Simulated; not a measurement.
# CsCl: electron bands

CsCl in the cubic space group Pm3̄m, with a = 4.123 Å. These bands were calculated with the PBEsol functional (6 × 6 × 6 k-points). Dots are the computed points. Zero is the top of the valence band.

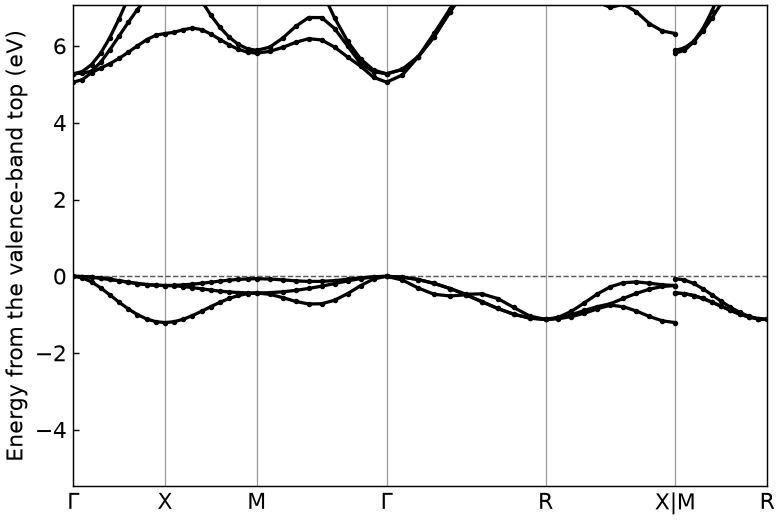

## Exercises

1. Where on the path does the valence band peak?
2. Where is the bottom of the conduction band?
3. Is the gap on this path direct, and how large is it?

## Answers

1. At Γ.
2. At Γ.
3. Direct, 5.06 eV.

Gaps from PBEsol tend to fall short of measured ones, often by a third or more. Spin–orbit coupling isn't included.

The run (SCF, optical response and bands, PBEsol, LAPW, CsCl, 2 atoms, k-mesh 6×6×6, cutoff 131.1 eV, dense mesh 12×12×12) took 11 s on 4 threads of Intel Xeon Platinum 8259CL at 2.50GHz (Skylake/Cascade Lake), shared host.
